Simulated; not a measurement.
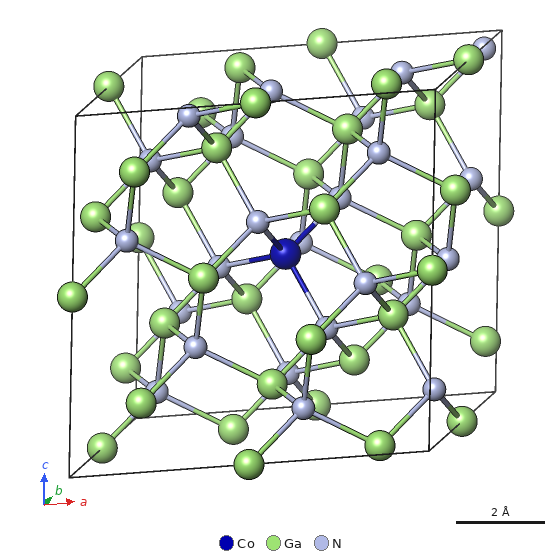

Shown here is a ball-and-stick view of the crystal, taken slightly off an axis. The supercell is outlined; an atom on or near a face, edge or corner is repeated at each equivalent position. The host is GaN, in a cell of 48 sites, and the cell is neutral.

Question: Which defect is modelled here, and what are its neighbours?

Answer: Cobalt on a gallium site (a substitutional impurity). It is bonded to four N in a tetrahedral arrangement at about 2.0 Å.

Results below were computed with DFT PBE, scalar-relativistic, plane waves, PAW; the settings were a kinetic-energy cutoff of 420 eV, a 2×2×2 sampling of the Brillouin zone, Gaussian smearing of 0.01 eV, collinear spins.

Question: Does the calculation give a net moment?

Answer: Yes, 4.0 μB in the cell.

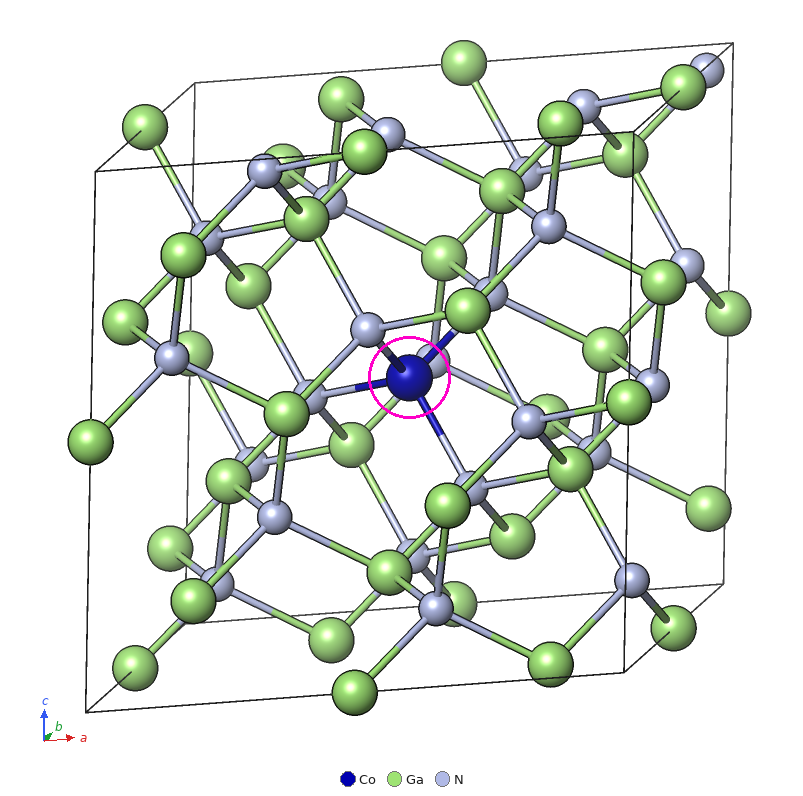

The same cell with a ring at the defect's site.

The atoms were relaxed in the host's cell with the program, DFT PBE, scalar-relativistic, plane waves, PAW.

Timing: a run of the PBE relaxation behind this (48 atoms in its input) needed 1.8 min on 4 threads of Arm Neoverse V1, with a peak memory of 3.1 GiB. Command: `dft run input.yaml --threads 4 --pin off --max-ram 6144MiB --backend cpu --events-out ev --progress --plain --runs-dir out`. The machine was shared, and the program was a development build.
